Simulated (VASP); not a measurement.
## BAs: X-ray absorption with a core hole

Aim: an X-ray absorption edge of BAs by the supercell core-hole method. The cell has space group F-43m. The start is a cell from a database of measured crystal structures.

Main program and level: VASP 6.6.1; PBE; plane waves and PAW (B, As, B), in the first sound run; inputs show where later runs differ.

## Step 1: The starting structure

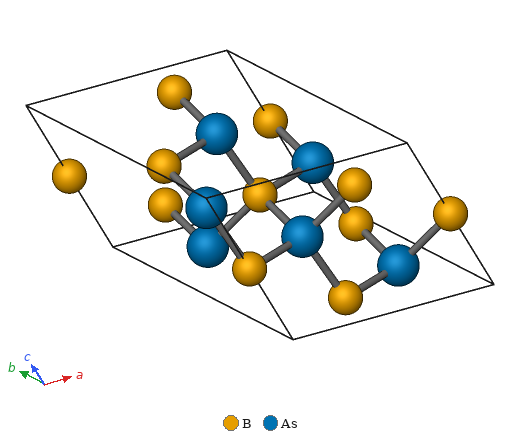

Start, viewed from a free direction; boron orange, arsenic blue. Bonds to atoms that aren't drawn are left out. Some periodic images of atoms are drawn too.

## Step 2: Supercell without a hole

The cell without a hole gives, with ICORELEVEL = 1, the Kohn-Sham core levels of the initial state. It is a supercell, which puts a hole 5.9 Å from its nearest image.

INCAR

```
SYSTEM = BAs
PREC = Accurate
ENCUT = 400
EDIFF = 1E-05
NELM = 100
ISMEAR = 0
SIGMA = 0.05
LREAL = .FALSE.
ALGO = Normal
GGA = PE
NBANDS = 36
LWAVE = .FALSE.
LCHARG = .FALSE.
KPAR = 2
NCORE = 4
ICORELEVEL = 1
```

POSCAR

```
BAs
1.0
   -2.3885000000     -2.3885000000     -4.7770000000
   -2.3885000000     -2.3885000000      4.7770000000
   -2.3885000000      4.7770000000      2.3885000000
B As B
1 6 5
Direct
    0.6666666667      0.0000000000      0.3333333333
    0.5416666667      0.6250000000      0.3333333333
    0.3750000000      0.1250000000      0.0000000000
    0.8750000000      0.6250000000      0.0000000000
    0.7083333333      0.1250000000      0.6666666667
    0.2083333333      0.6250000000      0.6666666667
    0.0416666667      0.1250000000      0.3333333333
    0.5000000000      0.5000000000      0.0000000000
    0.0000000000      0.0000000000      0.0000000000
    0.8333333333      0.5000000000      0.6666666667
    0.3333333333      0.0000000000      0.6666666667
    0.1666666667      0.5000000000      0.3333333333
```

KPOINTS

```
Automatic mesh
0
Gamma
3 3 3
0 0 0
```

PAW data sets: B, As and B (PBE family, release 64).

Launch:

```bash
mpirun -np 8 vasp_std
```

Log:

```text
[banner, memory and clock lines left out]
running    8 mpi-ranks, on    1 nodes
 distrk:  each k-point on    4 cores,    2 groups
 distr:  one band on    4 cores,    1 groups

 POSCAR found type information on POSCAR B AsB
 POSCAR found :  3 types and      12 ions
 LDA part: xc-table for (Slater+PW92), standard interpolation
 POSCAR, INCAR and KPOINTS ok, starting setup
 FFT: planning ... GRIDC
 FFT: planning ... GRID_SOFT
 FFT: planning ... GRID
 WAVECAR not read
 entering main loop
       N       E                     dE             d eps       ncg     rms          rms(c)
DAV:   1     0.130359048055E+03    0.13036E+03   -0.17341E+04   720   0.949E+02
DAV:   2    -0.614496632808E+02   -0.19181E+03   -0.18014E+03   916   0.175E+02
DAV:   3    -0.721066265991E+02   -0.10657E+02   -0.10544E+02   932   0.408E+01
DAV:   4    -0.722388510384E+02   -0.13222E+00   -0.13182E+00   912   0.462E+00
DAV:   5    -0.722416293271E+02   -0.27783E-02   -0.27757E-02   924   0.580E-01    0.121E+01
DAV:   6    -0.687628528922E+02    0.34788E+01   -0.70275E+00   836   0.930E+00    0.605E+00
DAV:   7    -0.684198425008E+02    0.34301E+00   -0.11636E+00  1000   0.380E+00    0.225E+00
DAV:   8    -0.683766619288E+02    0.43181E-01   -0.10699E-01   864   0.135E+00    0.370E-01
DAV:   9    -0.683784938453E+02   -0.18319E-02   -0.65785E-03   936   0.346E-01    0.142E-01
DAV:  10    -0.683795162838E+02   -0.10224E-02   -0.20098E-03   868   0.170E-01    0.497E-02
DAV:  11    -0.683795783387E+02   -0.62055E-04   -0.23987E-04   932   0.683E-02    0.290E-02
DAV:  12    -0.683795754294E+02    0.29093E-05   -0.14818E-05   632   0.154E-02
   1 F= -.68379575E+02 E0= -.68379575E+02  d E =-.162505E-13
```

It took 4.2 s on 8 MPI ranks of Intel Xeon 6975P-C (Granite Rapids), shared host; peak memory 1.2 GiB.

The logs omit lines about the potential files and the build; timing stands in the text.

From OUTCAR (step 2):

```text
ion  position               nearest neighbor table
   1  0.667  0.000  0.333-   2 2.07   3 2.07   7 2.07   5 2.07
   2  0.542  0.625  0.333-   8 2.07   1 2.07  10 2.07  12 2.07
   3  0.375  0.125  0.000-  11 2.07   8 2.07   9 2.07   1 2.07
   4  0.875  0.625  0.000-  10 2.07   9 2.07   8 2.07  12 2.07
   5  0.708  0.125  0.667-   9 2.07  10 2.07  11 2.07   1 2.07
   6  0.208  0.625  0.667-   8 2.07  10 2.07  11 2.07  12 2.07
   7  0.042  0.125  0.333-   9 2.07   1 2.07  11 2.07  12 2.07
   8  0.500  0.500  0.000-   2 2.07   3 2.07   4 2.07   6 2.07
   9  0.000  0.000  0.000-   7 2.07   4 2.07   5 2.07   3 2.07
  10  0.833  0.500  0.667-   4 2.07   2 2.07   5 2.07   6 2.07
  11  0.333  0.000  0.667-   3 2.07   5 2.07   6 2.07   7 2.07
  12  0.167  0.500  0.333-   2 2.07   4 2.07   7 2.07   6 2.07

  LATTYP: Found a base centered monoclinic cell.
 ALAT       =     5.8506062506
 B/A-ratio  =     1.7320508076
 C/A-ratio  =     1.0000000000
 COS(beta)  =    -0.3333333333

 Subroutine GETGRP returns: Found  2 space group operations
 (whereof  1 operations were pure point group operations)

The static configuration has the point symmetry C_1 .
 The point group associated with its full space group is C_1h.

 Found     10 irreducible k-points:

   k-points           NKPTS =     10   k-points in BZ     NKDIM =     10   number of bands    NBANDS=     36

   dimension x,y,z NGX =    40 NGY =   40 NGZ =   40
   dimension x,y,z NGXF=    80 NGYF=   80 NGZF=   80

   ENCUT  =  400.0 eV  29.40 Ry    5.42 a.u.   9.54  9.54  9.54*2*pi/ulx,y,z

   NELECT =      48.0000    total number of electrons

 k-points in reciprocal lattice and weights: Automatic mesh
   0.00000000  0.00000000  0.00000000       0.037
   0.33333333  0.00000000  0.00000000       0.148
   0.00000000  0.33333333  0.00000000       0.074
   0.33333333  0.33333333  0.00000000       0.148
  -0.33333333  0.33333333  0.00000000       0.148
   0.00000000  0.00000000  0.33333333       0.074
   0.33333333  0.00000000  0.33333333       0.074
   0.00000000  0.33333333  0.33333333       0.148
   0.33333333  0.33333333  0.33333333       0.074
   0.33333333 -0.33333333  0.33333333       0.074

 the core state eigenenergies are
   1-  1s   -167.6463
   2-  1s -11706.2398  2s  -1474.8363  2p  -1291.6563  3s   -178.9700  3p   -122.3540
       3d    -29.3909
   3-  1s -11706.2398  2s  -1474.8363  2p  -1291.6563  3s   -178.9700  3p   -122.3540
       3d    -29.3909
   4-  1s -11706.2398  2s  -1474.8363  2p  -1291.6562  3s   -178.9699  3p   -122.3540
       3d    -29.3909
   5-  1s -11706.2398  2s  -1474.8363  2p  -1291.6563  3s   -178.9700  3p   -122.3540
       3d    -29.3909
   6-  1s -11706.2398  2s  -1474.8363  2p  -1291.6562  3s   -178.9699  3p   -122.3540
       3d    -29.3909
   7-  1s -11706.2397  2s  -1474.8362  2p  -1291.6562  3s   -178.9699  3p   -122.3539
       3d    -29.3909
   8-  1s   -167.6465
   9-  1s   -167.6465
  10-  1s   -167.6464
  11-  1s   -167.6465
  12-  1s   -167.6464

 E-fermi :   6.3850

 k-point     1 :       0.0000    0.0000    0.0000
  band No.  band energies     occupation
    ...
     20       4.3070      2.00000
     21       4.3072      2.00000
     22       6.1299      2.00000
     23       6.1301      2.00000
     24       6.1305      2.00000
     25       8.6074      0.00000
     26       8.6075      0.00000
     27       8.8183      0.00000
     28       9.3996      0.00000
     29       9.4001      0.00000
    ...

 k-point     2 :       0.3333    0.0000    0.0000
  band No.  band energies     occupation
    ...
     20       3.1062      2.00000
     21       3.3655      2.00000
     22       3.8407      2.00000
     23       4.3793      2.00000
     24       5.4478      2.00000
     25       9.3262      0.00000
     26       9.3725      0.00000
     27       9.7045      0.00000
     28       9.8241      0.00000
     29       9.9754      0.00000
    ...

 k-point     3 :       0.0000    0.3333    0.0000
  band No.  band energies     occupation
    ...
     20       3.1704      2.00000
     21       4.6127      2.00000
     22       4.6128      2.00000
     23       5.4474      2.00000
     24       5.4475      2.00000
     25       8.6078      0.00000
     26       8.6078      0.00000
     27       8.9895      0.00000
     28       9.4268      0.00000
     29      10.2874      0.00000
    ...

  Total        3.5566863      3.5566863      3.3914034      0.1120196     -0.0063229     -0.0063229
  in kB       34.8497096     34.8497096     33.2302074      1.0976089     -0.0619545     -0.0619544
  external PRESSURE =      34.3098755 kB  Pullay stress =       0.0000000 kB

  energy-cutoff  :      400.00
  volume of cell :      163.51
      direct lattice vectors                 reciprocal lattice vectors
    -2.388500000 -2.388500000 -4.777000000    -0.174447003 -0.034889401 -0.104668202
    -2.388500000 -2.388500000  4.777000000    -0.104668202 -0.104668202  0.104668202
    -2.388500000  4.777000000  2.388500000    -0.139557602  0.139557602  0.000000000

 POSITION                                       TOTAL-FORCE (eV/Angst)
 -----------------------------------------------------------------------------------
     -2.38850     -0.00000     -2.38850         0.004889      0.004889     -0.012979
     -3.58275     -1.19425      1.19425        -0.004887     -0.004887      0.012972
     -1.19425     -1.19425     -1.19425        -0.004891     -0.004875      0.012977
     -3.58275     -3.58275     -1.19425        -0.004887     -0.004876      0.012974
     -3.58275      1.19425     -1.19425        -0.004875     -0.004891      0.012977
     -3.58275      1.19425      3.58275        -0.004876     -0.004887      0.012974
     -1.19425      1.19425      1.19425        -0.004890     -0.004890      0.012971
     -2.38850     -2.38850      0.00000         0.004884      0.004879     -0.012971
      0.00000      0.00000      0.00000         0.004888      0.004885     -0.012975
     -4.77700      0.00000      0.00000         0.004879      0.004884     -0.012971
     -2.38850      2.38850      0.00000         0.004885      0.004888     -0.012975
     -2.38850     -0.00000      2.38850         0.004882      0.004882     -0.012974
 -----------------------------------------------------------------------------------
    total drift:                               -0.000101     -0.000091      0.000092

  FREE ENERGIE OF THE ION-ELECTRON SYSTEM (eV)
  ---------------------------------------------------
  free  energy   TOTEN  =       -68.3795754294 eV

  energy  without entropy=      -68.3795754294  energy(sigma->0) =      -68.37957543

[... 3 further parts left out ...]
```

These are scalar-relativistic Kohn-Sham levels of the ground state, with no core hole, so they are not binding energies.

Numbers from this step:

```
free energy (TOTEN) : -68.3796 eV
Fermi energy        : 6.385 eV
pressure            : 3.431 GPa
```

The two shallowest core shells, for the first atom of each element alone. Core levels, by row:

```tsv
atom	shell	level below the valence-band top (eV)
B1	1s	173.8
As2	3p	128.5
As2	3d	35.52
```

## Step 3: K edge, Wyckoff site B a, full hole

This step: supercell core-hole method, PBE, full hole; plane waves and PAW (B, As, B) (VASP 6.6.1).

One core electron is taken from the first atom, which POSCAR lists as a species of its own, and NELECT stays that of the neutral valence shell, so the cell is charged against a background. NBANDS covers the range above the edge. The first density still holds the charge taken from the core, which is what the BRMIX lines of the log report.

INCAR

```
SYSTEM = BAs
PREC = Accurate
ENCUT = 400
EDIFF = 1E-06
NELM = 100
ISMEAR = 0
SIGMA = 0.05
LREAL = .FALSE.
ALGO = Normal
GGA = PE
NBANDS = 120
LWAVE = .FALSE.
LCHARG = .FALSE.
KPAR = 2
ICORELEVEL = 2
CLNT = 1
CLN = 1
CLL = 0
CLZ = 1
CH_LSPEC = .TRUE.
CH_NEDOS = 1500
CH_SIGMA = 0.5
NELECT = 48
```

POSCAR is that of step 2.

KPOINTS is that of step 2.

Launch:

```bash
mpirun -np 8 vasp_std
```

Log:

```text
[banner, memory and clock lines left out]
running    8 mpi-ranks, on    1 nodes
 distrk:  each k-point on    4 cores,    2 groups
 distr:  one band on    1 cores,    4 groups

 POSCAR found type information on POSCAR B AsB
 POSCAR found :  3 types and      12 ions
|                                                                             |
|           W    W    AA    RRRRR   N    N  II  N    N   GGGG   !!!           |
|           W    W   A  A   R    R  NN   N  II  NN   N  G    G  !!!           |
|           W    W  A    A  R    R  N N  N  II  N N  N  G       !!!           |
|           W WW W  AAAAAA  RRRRR   N  N N  II  N  N N  G  GGG   !            |
|           WW  WW  A    A  R   R   N   NN  II  N   NN  G    G                |
|           W    W  A    A  R    R  N    N  II  N    N   GGGG   !!!           |
|                                                                             |
|     For optimal performance we recommend to set                             |
|       NCORE = 2 up to number-of-cores-per-socket                            |
|     NCORE specifies how many cores store one orbital (NPAR=cpu/NCORE).      |
|     This setting can greatly improve the performance of VASP for DFT.       |
|     The default, NCORE=1 might be grossly inefficient on modern             |
|     multi-core architectures or massively parallel machines. Do your        |
|     Unfortunately you need to use the default for GW and RPA                |
|     calculations (for HF NCORE is supported but not extensively tested      |
|     yet).                                                                   |
|                                                                             |

 LDA part: xc-table for (Slater+PW92), standard interpolation
 POSCAR, INCAR and KPOINTS ok, starting setup
 FFT: planning ... GRIDC
 FFT: planning ... GRID_SOFT
 FFT: planning ... GRID
 WAVECAR not read
 entering main loop
       N       E                     dE             d eps       ncg     rms          rms(c)
DAV:   1     0.817785011375E+02    0.81779E+02   -0.13175E+04  2400   0.283E+02
DAV:   2    -0.108591811264E+03   -0.19037E+03   -0.17792E+03  2888   0.887E+01
DAV:   3    -0.115783156438E+03   -0.71913E+01   -0.70775E+01  2848   0.149E+01
DAV:   4    -0.115805614739E+03   -0.22458E-01   -0.22454E-01  2816   0.822E-01
DAV:   5    -0.115805640875E+03   -0.26137E-04   -0.26136E-04  2760   0.317E-02BRMIX: very serious problems
 the old and the new charge density differ
 old charge density:    49.00000 new   48.00000
BRMIX: very serious problems
 the old and the new charge density differ
 old charge density:    49.00000 new   48.00000
    0.225E+01
DAV:   6    -0.101750109797E+03    0.14056E+02   -0.16493E+00  2584   0.118E+01    0.616E+00
DAV:   7    -0.101345780302E+03    0.40433E+00   -0.30268E+00  2648   0.327E+00    0.351E+00
DAV:   8    -0.101252935309E+03    0.92845E-01   -0.25864E-01  2848   0.876E-01    0.150E+00
DAV:   9    -0.101245288374E+03    0.76469E-02   -0.21442E-02  2712   0.265E-01    0.284E-01
DAV:  10    -0.101247166030E+03   -0.18777E-02   -0.13233E-03  2800   0.614E-02    0.117E-01
DAV:  11    -0.101247651183E+03   -0.48515E-03   -0.31851E-04  2608   0.360E-02    0.239E-02
DAV:  12    -0.101247653727E+03   -0.25439E-05   -0.18884E-05  2912   0.783E-03    0.143E-02
DAV:  13    -0.101247664226E+03   -0.10498E-04   -0.84580E-06  2624   0.545E-03    0.223E-03
DAV:  14    -0.101247664608E+03   -0.38213E-06   -0.90509E-07  2760   0.174E-03
   1 F= -.10124766E+03 E0= -.10124766E+03  d E =-.885049E-17
 Starting Core_Hole_Spec
 Ending Core_Hole_Spec
```

Run time: 11 s. Hardware: 8 MPI ranks; peak memory 1.4 GiB.

OUTCAR, selected parts (step 3):

```text
NELECT = 48

 ion  position               nearest neighbor table
   1  0.667  0.000  0.333-   2 2.07   3 2.07   7 2.07   5 2.07
   2  0.542  0.625  0.333-   8 2.07   1 2.07  10 2.07  12 2.07
   3  0.375  0.125  0.000-  11 2.07   8 2.07   9 2.07   1 2.07
   4  0.875  0.625  0.000-  10 2.07   9 2.07   8 2.07  12 2.07
   5  0.708  0.125  0.667-   9 2.07  10 2.07  11 2.07   1 2.07
   6  0.208  0.625  0.667-   8 2.07  10 2.07  11 2.07  12 2.07
   7  0.042  0.125  0.333-   9 2.07   1 2.07  11 2.07  12 2.07
   8  0.500  0.500  0.000-   2 2.07   3 2.07   4 2.07   6 2.07
   9  0.000  0.000  0.000-   7 2.07   4 2.07   5 2.07   3 2.07
  10  0.833  0.500  0.667-   4 2.07   2 2.07   5 2.07   6 2.07
  11  0.333  0.000  0.667-   3 2.07   5 2.07   6 2.07   7 2.07
  12  0.167  0.500  0.333-   2 2.07   4 2.07   7 2.07   6 2.07

 Found     10 irreducible k-points:

   k-points           NKPTS =     10   k-points in BZ     NKDIM =     10   number of bands    NBANDS=    120

 the core state eigenenergies are
   1-  1s   -207.3098
   2-  1s -11706.7723  2s  -1475.2947  2p  -1292.1249  3s   -179.3164  3p   -122.6960
       3d    -29.7133
   3-  1s -11706.9867  2s  -1475.5057  2p  -1292.3364  3s   -179.5204  3p   -122.8997
       3d    -29.9160
   4-  1s -11706.1216  2s  -1474.6827  2p  -1291.5078  3s   -178.7493  3p   -122.1306
       3d    -29.1573
   5-  1s -11706.9867  2s  -1475.5057  2p  -1292.3364  3s   -179.5204  3p   -122.8997
       3d    -29.9160
   6-  1s -11706.1216  2s  -1474.6828  2p  -1291.5078  3s   -178.7493  3p   -122.1306
       3d    -29.1573
   7-  1s -11707.0072  2s  -1475.5256  2p  -1292.3565  3s   -179.5393  3p   -122.9186
       3d    -29.9347
   8-  1s   -167.5494
   9-  1s   -167.8427
  10-  1s   -167.5494
  11-  1s   -167.8427
  12-  1s   -167.5706

 E-fermi :   6.2079

 k-point     1 :       0.0000    0.0000    0.0000
  band No.  band energies     occupation
    ...
     20       3.9438      2.00000
     21       3.9631      2.00000
     22       5.8099      2.00000
     23       5.9095      2.00000
     24       5.9231      2.00000
     25       7.9209      0.00000
     26       8.4449      0.00000
     27       8.7121      0.00000
     28       9.1068      0.00000
     29       9.1645      0.00000
    ...

 k-point     2 :       0.3333    0.0000    0.0000
  band No.  band energies     occupation
    ...
     20       2.9887      2.00000
     21       3.1830      2.00000
     22       3.6540      2.00000
     23       4.2794      2.00000
     24       5.2100      2.00000
     25       8.5620      0.00000
     26       8.9199      0.00000
     27       9.2363      0.00000
     28       9.6507      0.00000
     29       9.7811      0.00000
    ...

  Total      -10.0954135    -10.0954135    -10.3816240      0.1043118      0.0302954      0.0302955
  in kB      -98.9185432    -98.9185432   -101.7229382      1.0220847      0.2968459      0.2968459
  external PRESSURE =     -99.8533415 kB  Pullay stress =       0.0000000 kB

 POSITION                                       TOTAL-FORCE (eV/Angst)
 -----------------------------------------------------------------------------------
     -2.38850     -0.00000     -2.38850         0.060805      0.060805     -0.005113
     -3.58275     -1.19425      1.19425        -0.138147     -0.138147      0.015205
     -1.19425     -1.19425     -1.19425        -0.594360      0.219217     -0.049527
     -3.58275     -3.58275     -1.19425         0.154360      0.177980     -0.104893
     -3.58275      1.19425     -1.19425         0.219217     -0.594360     -0.049527
     -3.58275      1.19425      3.58275         0.177980      0.154360     -0.104893
     -1.19425      1.19425      1.19425         0.145852      0.145852      0.406391
     -2.38850     -2.38850      0.00000        -0.349382     -0.139451      0.029307
      0.00000      0.00000      0.00000         0.275391      0.249310     -0.307455
     -4.77700      0.00000      0.00000        -0.139451     -0.349382      0.029307
     -2.38850      2.38850      0.00000         0.249310      0.275391     -0.307455
     -2.38850     -0.00000      2.38850        -0.061576     -0.061576      0.448652
 -----------------------------------------------------------------------------------
    total drift:                               -0.000115     -0.000108      0.000097

  FREE ENERGIE OF THE ION-ELECTRON SYSTEM (eV)
  ---------------------------------------------------
  free  energy   TOTEN  =      -101.2476646076 eV

  energy  without entropy=     -101.2476646076  energy(sigma->0) =     -101.24766461

[... 7 parts as in an earlier step ...]

[... 4 further parts left out ...]
```

Numbers from this step:

```
free energy (TOTEN) : -101.2477 eV
Fermi energy        : 6.208 eV
```

The imaginary dielectric function times 10^5 has structure finer than the step of the table below, so its rows give means over 2 eV, whole bins alone (the curve runs from 184 to 229 eV). Peaks (eV: height): xx 191.4: 298, 199.9: 138, 204.9: 105, 212.0: 95.6; zz 193.5: 274, 196.7: 161, 200.0: 134, 204.9: 103, 212.1: 94.9.

Smoothed further by a Gaussian, to a width of roughly 1 to 1.2 eV in all; heights scale with one over the cell volume; the energy axis is the program's own, and the fall at its high end is where NBANDS ends. Imaginary dielectric function times 10^5 against photon energy; means over each step:

```tsv
photon energy (eV)	xx	zz
186	0.203	0.327
188	13.8	16.4
190	76.4	79.9
192	260	247
194	211	228
196	149	141
198	114	111
200	121	122
202	47.0	49.5
204	86.5	85.0
206	45.7	44.5
208	40.4	42.8
210	66.7	62.5
212	85.4	86.8
214	65.9	69.0
216	70.9	70.1
218	60.3	55.9
220	47.2	48.6
222	3.63	5.14
224	0	3.0e-4
```

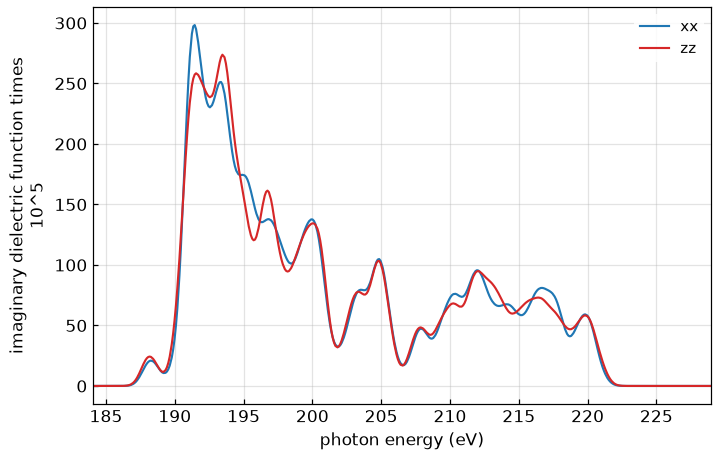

Imaginary dielectric function times 10^5 against photon energy.

The smoothed xx curve reaches a tenth of its top at about 190 eV.

(Part 1 of 2 ends here.)

[Lines on the potential files, build, host, timing and source positions are cut from VASP's logs without a mark.]

[Logs are printed without paths, hosts, clocks, repeated set-up lines and the standing remarks that a program may print on its own settings, such as how far it seeks lower states.]

[Hosts, paths, dates, database ids (printed as entryN), source tags and the programs' standing remarks are cut or masked in the printed files.]
